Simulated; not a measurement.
# Atoms in Sr₄P₂O

Sr₄P₂O, tetragonal, space group I4/mmm (No. 139), a = 4.804 Å and c = 15.996 Å. The picture shows the structure after relaxing cell and atoms with r²SCAN.

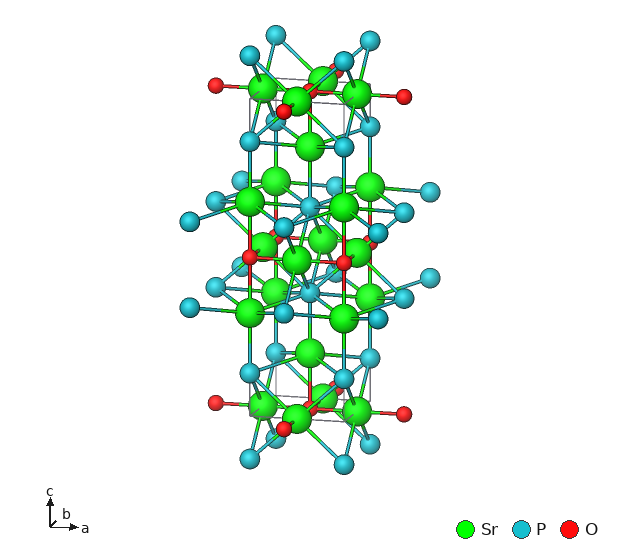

Atoms beyond the cell are drawn where they complete the neighbours of those inside.

Of the 8 Sr atoms in the cell, 4 have five P and one O neighbours, two at 2.80–3.04 Å and four at 3.46 Å. The other 4 have four P and two O neighbours, two at 2.40 Å and four at 3.23 Å, at the corners of a distorted octahedron. Each P is bound to nine Sr. Each O is bound to six Sr. The bonds link all atoms into one three-dimensional net.

The conventional cell holds 2 formula units in 369.1 Å³, which makes a density of 3.85 g/cm³. The structure is taken as given: this run doesn't tell whether it is the form that the compound takes at room conditions.

Run time: 41 s on 4 threads of Arm Neoverse V2, shared host (cell relaxation, r2SCAN, Sr4P2O, 7 atoms, k-mesh 8×8×8, cutoff 500 eV).
